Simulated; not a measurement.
# Reflectivity of TiAl₃

TiAl₃, tetragonal, space group I4/mmm (No. 139), with a = 3.822 Å and c = 8.561 Å. The run used PBE, from independent transitions between the bands, on a mesh of 16 × 16 × 16 k-points. The carriers enter as a Drude term with a damping of 0.05 eV, which is set by hand. The field points along the optic axis.

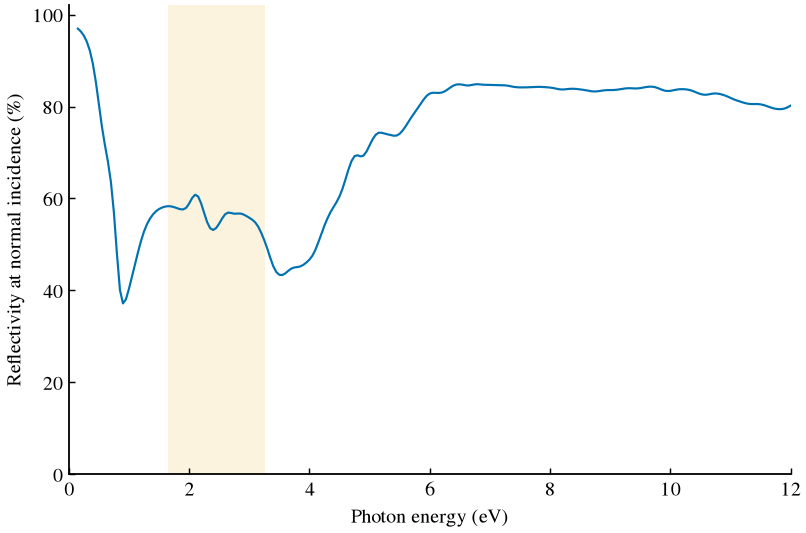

At 0.5 eV the metal reflects 80 % of the light. Within the visible range (shaded) the value runs between 51 and 61 %. The carriers alone would have a plasma energy of 4.0 eV; transitions between bands shape the curve as well.

Local fields are left out. Whether TiAl₃ takes this structure at room conditions isn't tested here.

Unless a measurement is named, the values are calculated.

Run time: 1.7 min on 4 threads of Intel Xeon at 2.50GHz (Skylake/Cascade Lake), shared host (SCF and optical response, PBE, TiAl3, 4 atoms, k-mesh 12×12×12, cutoff 420 eV, dense mesh 16×16×16).
